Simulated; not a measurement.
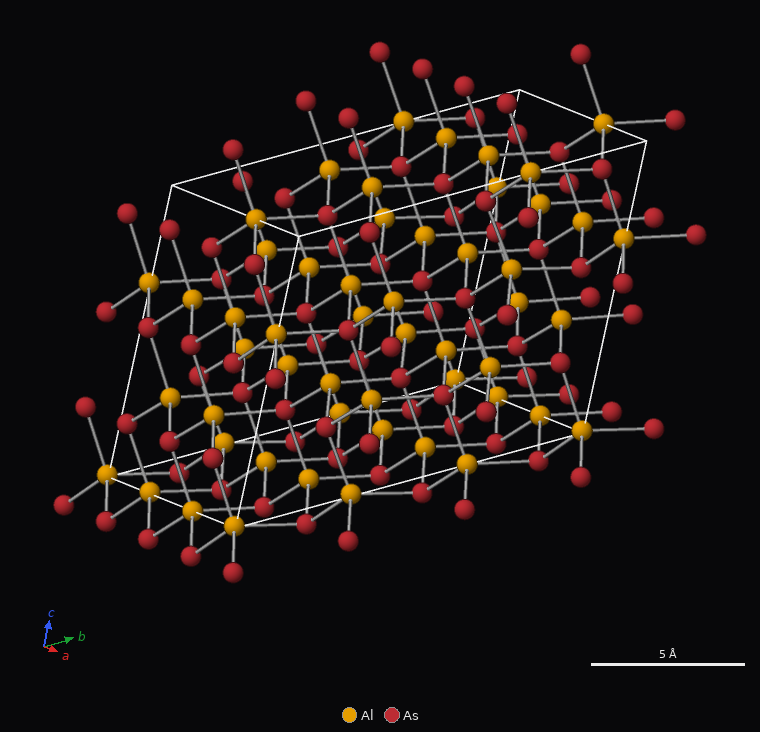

**Figure 1.** The input geometry (ball-and-stick view of the cell of the calculation, seen slightly off an axis; bonded neighbours outside the cell are drawn too). An atom can appear more than once, as a periodic image. Near neighbours in the periodic cell (some may lie outside the picture): Al has 4 As at 2.43 to 2.50 Å; As has 3 Al at 2.43 Å; As has 4 Al at 2.48 to 2.50 Å.

## Geometry relaxation of Al26As27 (charge −2) (part 1 of 3)

Al26As27 (defect cell, 53 atoms in the cell, total charge −2), computed with DFT PBE, scalar-relativistic, plane waves, PAW, spin-polarised.

The structure derives from a Materials Project entry. It belongs to a series of runs on one base structure; here: Al vacancy (site a), charge -2, atoms relaxed at the host's cell, started again with a moment of 3 μB.

### What the program printed
```
Engine: dft, x86_64-unknown-linux-gnu
Pseudopotentials: kind: paw
Pseudopotential: Al, paw, valence charge 3, recommended cutoff 420 eV (normal), Al.paw
Pseudopotential: As, paw, valence charge 15, recommended cutoff 420 eV (normal), As.paw
Functional definition: PBE
  parameter kappa = 0.804
  parameter beta = 0.06672455060314922
  exchange = pbe_x(kappa = kappa, mu = beta*pi^2/3)
  correlation = pbe_c(beta = beta)
Crystal: 53 atoms, lattice volume = 1268.507 Å³
Basis set: ecut = 420 eV, 24933 PW (Γ), exchange–correlation on 180×180×180 points (8 copies of the dense FFT grid, shifted against one another)
Bands: 297, of which v1, the nominal top of the filled ones, is band 243 counted from 1 (242 counted from 0)
Symmetry: 24 space group operations
Space group: F-43m (ITA 216), of the structure as read, at distance tolerance 1.1e-4 Å
Magnetic group: BNS 216.74 (UNI 1576), of the structure as read, at distance tolerance 1.1e-4 Å
k-points: 1
Non-local potential: Al, projectors of the file, l = 0: 2, l = 1: 2, l = 2: 1
Non-local potential: As, projectors of the file, l = 0: 2, l = 1: 2, l = 2: 3, l = 3: 1
PAW form: soft (Blöchl's): semilocal exchange-correlation on the pseudo side does not see the compensation charge
PAW one-centre angular grid: Al, 110 points (default); XC on 64 Gauss nodes
PAW one-centre angular grid: As, 590 points (default); XC on 64 Gauss nodes
Initial density: superposition of atomic densities (chi_scale 0.1, normalization cell)
Starting moments: Σ|m| = 3 μB on 4 of 53 sites
Initial wavefunctions: pseudopotential atomic-orbital guess
Functional: x = pbe(κ = 0.804, μ = 0.2195149727645171), c = pbe(β = 0.06672455060314922)
SCF iter   1: F=—  HF=-145093.918364 eV  |F-HF|=—  |Δ(HF+E_count)|=         —  Δρ=2.57e-2 (↑2.57e-2 ↓2.40e-2)  dr2=2.30e1  dr2_m=2.74e0  M=1.000 μB ∫|m|=1.052 μB  β_m=0.30  ethr=3.10e-3  ⟨swp⟩=6.0  Hψ=2199  notcnv=0  defer=11
preconditioner: auto → Resta (q_TF=auto, 2.324 Å⁻¹)  ε∞=4.5  [insulator: Δε(μ)=1.467 eV  Ē_g=8.137 eV  σ=0.010 eV  W_gap=0.67  n_scr=282 (ndim 8)  ℏωp=15.3 eV  f_vac=0.000  D(μ)=154.26/eV (n_scr^D=2228)  ε∞_Penn≈4.5]
spin=Collinear: Resta preconditioning applied to the charge; magnetization (m = ρ↑ − ρ↓) channel mixes plain (no charge-response kernel on spin).
SCF iter   2: F=—  HF=-145091.907830 eV  |F-HF|=—  |Δ(HF+E_count)|=    2.01e0  Δρ=1.89e-2 (↑1.89e-2 ↓1.77e-2)  dr2=1.27e1  dr2_m=1.35e0  M=1.000 μB ∫|m|=1.049 μB  β_m=0.30  ethr=3.10e-3  ⟨swp⟩=1.0  Hψ=684  notcnv=0  defer=25
SCF iter   3: F=—  HF=-145089.546226 eV  |F-HF|=—  |Δ(HF+E_count)|=    2.36e0  Δρ=8.32e-3 (↑8.08e-3 ↓8.32e-3)  dr2=5.09e-1  dr2_m=6.65e-1  M=1.000 μB ∫|m|=1.047 μB  β_m=0.30  ethr=2.62e-3  ⟨swp⟩=3.5  Hψ=737  notcnv=0  defer=38
SCF iter   4: F=—  HF=-145089.654315 eV  |F-HF|=—  |Δ(HF+E_count)|=   1.08e-1  Δρ=5.73e-3 (↑5.40e-3 ↓5.73e-3)  dr2=1.26e-1  dr2_m=3.29e-1  M=1.000 μB ∫|m|=1.046 μB  β_m=0.30  ethr=1.05e-4  ⟨swp⟩=2.5  Hψ=1029  notcnv=0  defer=94
SCF iter   5: F=—  HF=-145089.757750 eV  |F-HF|=—  |Δ(HF+E_count)|=   1.03e-1  Δρ=3.88e-3 (↑3.71e-3 ↓3.88e-3)  dr2=2.60e-2  dr2_m=1.63e-1  M=1.000 μB ∫|m|=1.045 μB  β_m=0.30  ethr=2.61e-5  ⟨swp⟩=3.0  Hψ=732  notcnv=0  defer=94
SCF iter   6: F=—  HF=-145089.797166 eV  |F-HF|=—  |Δ(HF+E_count)|=   3.94e-2  Δρ=2.71e-3 (↑2.71e-3 ↓2.58e-3)  dr2=3.08e-3  dr2_m=8.06e-2  M=1.000 μB ∫|m|=1.045 μB  β_m=0.30  ethr=5.36e-6  ⟨swp⟩=3.5  Hψ=1015  notcnv=0  defer=94
SCF iter   7: F=—  HF=-145089.803840 eV  |F-HF|=—  |Δ(HF+E_count)|=   6.67e-3  Δρ=1.90e-3 (↑1.90e-3 ↓1.83e-3)  dr2=1.27e-3  dr2_m=3.99e-2  M=1.000 μB ∫|m|=1.046 μB  β_m=0.30  ethr=6.35e-7  ⟨swp⟩=2.0  Hψ=1094  notcnv=0  defer=94
Mixer restart at iter 7: flushing history
spin-set hold released at iteration 7 (site moments contracting): the magnetisation degrees of freedom join the quasi-Newton model from the next iteration; the mixer history was flushed
SCF iter   8: F=—  HF=-145089.807010 eV  |F-HF|=—  |Δ(HF+E_count)|=   3.17e-3  Δρ=1.33e-3 (↑1.33e-3 ↓1.29e-3)  dr2=7.68e-4  dr2_m=1.97e-2  M=1.000 μB ∫|m|=1.046 μB  β_m=0.65  ethr=2.63e-7  ⟨swp⟩=2.0  Hψ=713  notcnv=0  defer=94
SCF iter   9: F=—  HF=-145089.810945 eV  |F-HF|=—  |Δ(HF+E_count)|=   3.93e-3  Δρ=3.37e-5 (↑3.37e-5 ↓3.24e-5)  dr2=5.38e-5  dr2_m=5.09e-6  M=1.000 μB ∫|m|=1.048 μB  β_m=0.60  ethr=1.58e-7  ⟨swp⟩=2.0  Hψ=770  notcnv=0  defer=94
SCF iter  10: F=—  HF=-145089.811264 eV  |F-HF|=—  |Δ(HF+E_count)|=   3.19e-4  Δρ=2.09e-5 (↑2.08e-5 ↓2.09e-5)  dr2=2.12e-5  dr2_m=2.16e-6  M=1.000 μB ∫|m|=1.048 μB  β_m=0.78  ethr=3.22e-9  ⟨swp⟩=14.0  Hψ=2941  notcnv=0
SCF iter  11: F=-145089.811316 eV  HF=-145089.811304 eV  |F-HF|=1.24e-5  |Δ(HF+E_count)|=   4.03e-5  Δρ=9.53e-6 (↑9.50e-6 ↓9.53e-6)  dr2=6.12e-6  dr2_m=2.50e-7  M=1.000 μB ∫|m|=1.048 μB  ethr=3.22e-9  ⟨swp⟩=5.0  Hψ=1926  notcnv=0
SCF 1 converged in 11 iterations: F = -145089.811316 eV  dr2 = 6.12e-6
  greatest PAW one-centre occupation: 0.999 electrons in one spin orbital (limit 2), on the As atom at site 46 (counted from 0), in its partial waves of l = 2
relax step   1: F+E_penalty+E_count = -145089.81131644 eV  Δ(F+E_penalty+E_count) = +0.000e0 eV  max|allowed force component| = 1.978e-2 eV/Å  Δτ_max = 0.0000 Å  (11 SCF iters, dr2 threshold 1.56e-5 eV, accepted)
Initial density: handed on by an earlier stage of this run
Starting moments: Σ|m| = 3 μB on 4 of 53 sites; this step starts from the density that it was given
Initial wavefunctions: those handed on with the density
iter 1 solved again at ethr=1.26e-9 eV; its pass at ethr=3.10e-3 eV (dr2=6.13e-6 eV) is discarded
SCF iter   1: F=—  HF=-145089.811304 eV  |F-HF|=—  |Δ(HF+E_count)|=         —  Δρ=9.53e-6 (↑9.51e-6 ↓9.53e-6)  dr2=6.13e-6  dr2_m=2.50e-7  M=1.000 μB ∫|m|=1.048 μB  β_m=0.30  ethr=1.26e-9  ⟨swp⟩=1.0  Hψ=1384  notcnv=0
preconditioner: auto → Resta (q_TF=auto, 2.324 Å⁻¹)  ε∞=4.8  [insulator: Δε(μ)=1.126 eV  Ē_g=7.868 eV  σ=0.010 eV  W_gap=0.67  n_scr=282 (ndim 8)  ℏωp=15.3 eV  f_vac=0.017  D(μ)=154.26/eV (n_scr^D=2228)  ε∞_Penn≈4.8]
spin=Collinear: Resta preconditioning applied to the charge; magnetization (m = ρ↑ − ρ↓) channel mixes plain (no charge-response kernel on spin).
SCF iter   2: F=—  HF=-145089.811309 eV  |F-HF|=—  |Δ(HF+E_count)|=   4.48e-6  Δρ=7.79e-6 (↑7.76e-6 ↓7.79e-6)  dr2=4.35e-6  dr2_m=1.47e-7  M=1.000 μB ∫|m|=1.048 μB  β_m=0.65  ethr=1.26e-9  ⟨swp⟩=2.0  Hψ=538  notcnv=0
SCF iter   3: F=—  HF=-145089.811318 eV  |F-HF|=—  |Δ(HF+E_count)|=   9.97e-6  Δρ=2.19e-6 (↑2.19e-6 ↓2.14e-6)  dr2=4.22e-7  dr2_m=1.77e-9  M=1.000 μB ∫|m|=1.048 μB  β_m=0.64  ethr=8.96e-10  ⟨swp⟩=2.0  Hψ=716  notcnv=0
SCF iter   4: F=-145089.811319 eV  HF=-145089.811319 eV  |F-HF|=1.33e-8  |Δ(HF+E_count)|=   8.72e-7  Δρ=6.57e-7 (↑6.10e-7 ↓6.57e-7)  dr2=8.37e-9  dr2_m=3.38e-9  M=1.000 μB ∫|m|=1.048 μB  ethr=2.06e-11  ⟨swp⟩=4.0  Hψ=2136  notcnv=0
SCF 2 converged in 4 iterations: F = -145089.811319 eV  dr2 = 8.37e-9
  greatest PAW one-centre occupation: 0.999 electrons in one spin orbital (limit 2), on the As atom at site 44 (counted from 0), in its partial waves of l = 2
relax step   2: F+E_penalty+E_count = -145089.81131938 eV  Δ(F+E_penalty+E_count) = -2.941e-6 eV  max|allowed force component| = 1.975e-2 eV/Å  Δτ_max = 0.0000 Å  (4 SCF iters, accepted)
```

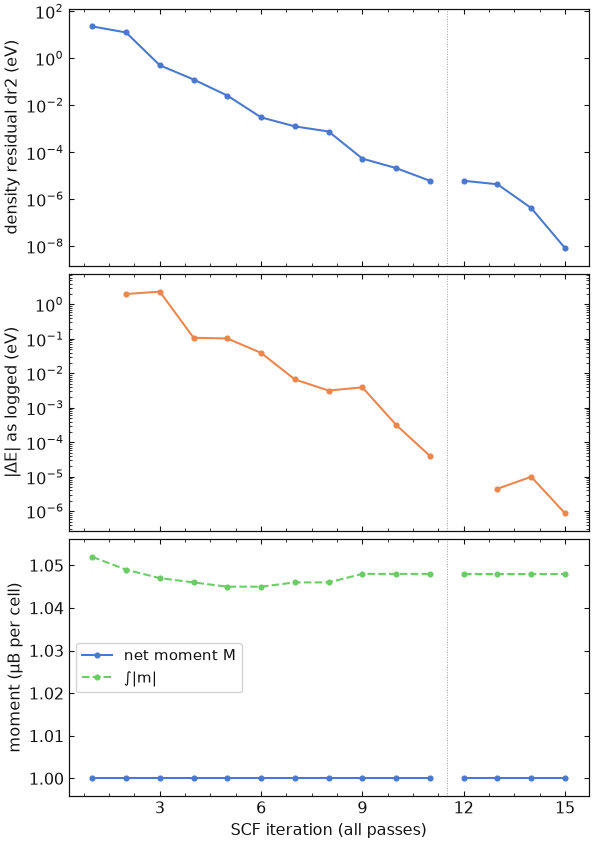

**Figure 2.** Convergence of the self-consistent field: density residual dr2, size of the energy change and magnetic moment against the SCF iteration. The dotted lines part the SCF passes of the relaxation: geometry steps, rejected trials and re-solves on a re-selected basis. The passes take 11 and 4 iterations. The net moment stays at 1.0 μB per cell.

```
SCF converged after 4 iterations
Magnetization: 1.0000 μB (243.0000 up, 242.0000 down)
Absolute magnetization: 1.0405 μB (∫|ρ↑−ρ↓|, with the PAW one-centre terms)
Spin contamination: 0.0018 ħ² per cell (⟨S²⟩ above its minimum at these occupations)
Per-site moments (μB) at R_I (Å): [(0.002943388530867818, 1.0003483647815714), (0.0029433885308678583, 1.0003483647815714), (0.00294338853086774, 1.0003483647815705), (0.002943388530867833, 1.0003483647815714), (0.00020806011151515942, 1.025902938112455), (0.0029433885308677702, 1.0003483647815714), (-0.0005372712737535135, 1.024426729012609), (0.0029433885308678405, 1.0003483647815712), (0.002943388530867776, 1.0003483647815712), (0.002943388530867839, 1.0003483647815712), (0.00020806011151513744, 1.0259029381124543), (0.00020806011151509925, 1.025902938112455), (1.5387320619192742e-5, 1.0229350757424984), (0.0002080601115151563, 1.0259029381124551), (0.0029433885308677746, 1.0003483647815714), (1.538732061918085e-5, 1.0229350757424993), (1.5387320619199572e-5, 1.0229350757424989), (0.002943388530867782, 1.0003483647815719), (-0.0005372712737535081, 1.0244267290126086), (0.002943388530867854, 1.000348364781572), (0.0029433885308677798, 1.0003483647815719), (1.5387320619186176e-5, 1.0229350757424993), (1.5387320619200924e-5, 1.0229350757424989), (-0.0005372712737535514, 1.0244267290126077), (-0.0005372712737535218, 1.024426729012609), (1.5387320619191024e-5, 1.0229350757424989), (0.08146618373605272, 1.0003483647815712), (0.0005828084203386664, 1.0229350757425002), (0.0005828084203386826, 1.0229350757425002), (0.0005828084203386753, 1.0229350757424984), (0.0005828084203386854, 1.0229350757425002), (0.00013178551471050375, 1.0280309113133677), (0.0005828084203386861, 1.0229350757424993), (0.00028233021803925355, 1.0277587944756228), (0.0005828084203387189, 1.0229350757424989), (0.0181320898783062, 1.0243264927157727), (0.018132089878306296, 1.0243264927157723), (0.0005828084203386323, 1.0229350757425), (0.0005828084203386884, 1.0229350757424993), (0.00028233021803934034, 1.027758794475623), (0.0005828084203386268, 1.0229350757425002), (0.018132089878306255, 1.0243264927157723), (0.0002823302180393479, 1.027758794475623), (0.000282330218039182, 1.027758794475623), (0.08146618373605263, 1.0003483647815714), (0.01813208987830635, 1.0243264927157718), (0.08146618373605273, 1.0003483647815712), (0.08146618373605255, 1.0003483647815705), (0.0005828084203387488, 1.0229350757424998), (0.0005828084203386795, 1.0229350757424989), (0.018132089878306175, 1.0243264927157723), (0.01813208987830631, 1.0243264927157718), (0.0005828084203386799, 1.0229350757424989)]
Free energy (F): -145089.811319 eV
Harris-Foulkes:  -145089.811319 eV  (|F-HF|=1.33e-8)
Internal energy: -145089.803606 eV  (E = F + TS)
E sigma→0 (E₀):  -145089.807463 eV
Entropy (-TS):   -0.007713 eV (-0.146 meV/atom)
Fermi energy:    6.548717 eV
--- Per-component energies (eV) ---
  E_band       = -7332.661278
  E_kinetic    = 3422.871324
  E_local      = -57988.559890  (includes V_loc(G=0)·N_el)
  E_nonlocal   = -17833.255666
  E_hartree    = 30917.232468
  E_xc         = -3183.213146
  E_vxc        = -2908.580148  (∫ρ·V_xc dr)
  E_paw        = -61719.804793  (= ΣΔE_a)
  E_vpaw       = 6140.398933  (= ΣTr[D̂ρ^β])
  E_aug_tail   = 0.000180  (compensation charges beyond the density's cutoff)
  E_ewald      = -38705.074084
  E_smearing   = -0.007713  (= −TS)
  E_closure    = -0.000000  (closes the sum)
  E_deformation_potential = -24.587893  (in the stress; not in F)
  Σ components = -145089.811319   (vs F -145089.811319, Δ=0.00e0)
--- Forces (eV/Å), atoms counted from 1 ---
  atom   1  Al     0.01032492     0.01032492     0.00086511
  atom   2  Al    -0.01032492    -0.01032492     0.00086511
  atom   3  Al    -0.00086511    -0.01032492     0.01032492
  atom   4  Al     0.01032492     0.00086511     0.01032492
  atom   5  Al     0.00006887    -0.00006887    -0.00006887
  atom   6  Al    -0.00086511     0.01032492    -0.01032492
  atom   7  Al    -0.00086655     0.00086655     0.00086655
  atom   8  Al    -0.01032492     0.00086511    -0.01032492
  atom   9  Al    -0.01032492    -0.00086511     0.01032492
  atom  10  Al     0.00086511     0.01032492     0.01032492
  atom  11  Al    -0.00006887     0.00006887    -0.00006887
  atom  12  Al     0.00006887     0.00006887     0.00006887
  atom  13  Al    -0.00000000    -0.00000000    -0.00706260
  atom  14  Al    -0.00006887    -0.00006887     0.00006887
  atom  15  Al    -0.01032492     0.01032492    -0.00086511
  atom  16  Al    -0.00000000    -0.00706260     0.00000000
  atom  17  Al     0.00706260     0.00000000    -0.00000000
  atom  18  Al     0.01032492    -0.00086511    -0.01032492
  atom  19  Al     0.00086655    -0.00086655     0.00086655
  atom  20  Al     0.00086511    -0.01032492    -0.01032492
  atom  21  Al     0.01032492    -0.01032492    -0.00086511
  atom  22  Al    -0.00706260     0.00000000    -0.00000000
  atom  23  Al    -0.00000000     0.00706260     0.00000000
  atom  24  Al    -0.00086655    -0.00086655    -0.00086655
  atom  25  Al     0.00086655     0.00086655    -0.00086655
  atom  26  Al    -0.00000000     0.00000000     0.00706260
  atom  27  As     0.01635363    -0.01635363    -0.01635363
  atom  28  As    -0.00019244     0.01975253    -0.00019244
  atom  29  As    -0.01975253     0.00019244    -0.00019244
  atom  30  As     0.00019244     0.00019244     0.01975253
  atom  31  As    -0.00019244    -0.00019244     0.01975253
  atom  32  As    -0.00000000    -0.00000000    -0.00000000
  atom  33  As     0.00019244     0.01975253     0.00019244
  atom  34  As     0.00278200    -0.00278200    -0.00278200
  atom  35  As    -0.01975253    -0.00019244     0.00019244
  atom  36  As     0.00000000     0.01760846    -0.00000000
  atom  37  As    -0.01760846     0.00000000     0.00000000
  atom  38  As    -0.00019244     0.00019244    -0.01975253
  atom  39  As     0.01975253     0.00019244     0.00019244
  atom  40  As    -0.00278200     0.00278200    -0.00278200
  atom  41  As    -0.00019244    -0.01975253     0.00019244
  atom  42  As    -0.00000000    -0.00000000     0.01760846
  atom  43  As    -0.00278200    -0.00278200     0.00278200
  atom  44  As     0.00278200     0.00278200     0.00278200
  atom  45  As    -0.01635363    -0.01635363     0.01635363
  atom  46  As     0.00000000     0.00000000    -0.01760846
  atom  47  As     0.01635363     0.01635363     0.01635363
  atom  48  As    -0.01635363     0.01635363    -0.01635363
  atom  49  As     0.01975253    -0.00019244    -0.00019244
  atom  50  As     0.00019244    -0.01975253    -0.00019244
  atom  51  As     0.01760846     0.00000000     0.00000000
  atom  52  As     0.00000000    -0.01760846    -0.00000000
  atom  53  As     0.00019244    -0.00019244    -0.01975253
  max |Σ_I F_I| component: 1.04e-17 eV/Å
```

Time and hardware: the PBE relaxation behind this (53 atoms in its input) needed 25 s of wall time on 4 threads of virtual AMD Turin (Zen 5), with a peak memory of 2.5 GiB. The command was `dft run input.yaml --threads 4 --pin off --max-ram 10240MiB --backend cpu --events-out ev --progress --plain --runs-dir out`. The machine was shared, so the time is rough. The program was a development build.
